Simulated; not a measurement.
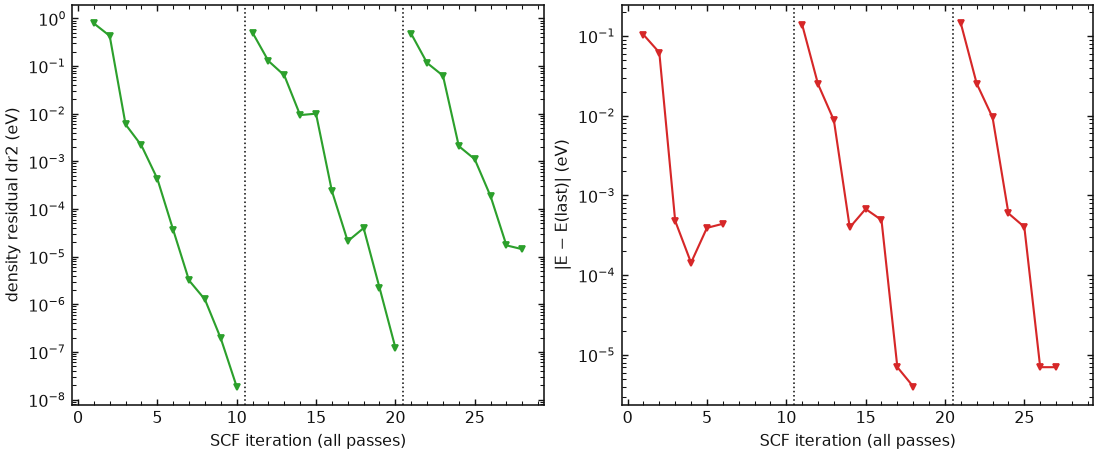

The plot shows the SCF iterations of a calculation: density residual dr2, distance of the Harris–Foulkes energy from its last value in each pass. Each stretch between dotted lines is the SCF of one geometry step of a relaxation. Energy differences below 3 × 10⁻⁶ eV aren't drawn. The starting density is a sum of atomic densities corrected by a trained network.

- system: Hg2TeO (P1, 12 atoms in the cell)
- method: DFT PBEsol, scalar-relativistic, plane waves, PAW; cutoff 420 eV, 10×6×4 k-mesh, Gaussian smearing of 0.01 eV

> Did the calculation converge?

It was still iterating, at step 28, when the time limit ended it. There are 3 passes, of 10, 10 and 8 iterations. In pass 3, the residual is still falling at the last step (down to 1.4 × 10⁻⁵).

Cost: the PBEsol cell relaxation behind this (12 atoms in its input) was stopped at its time limit after 17 min of wall time on 2 threads of Intel Xeon at 2.5 GHz (Skylake/Cascade Lake), with a peak memory of 2.4 GiB. The host was shared, and the program was a development build.
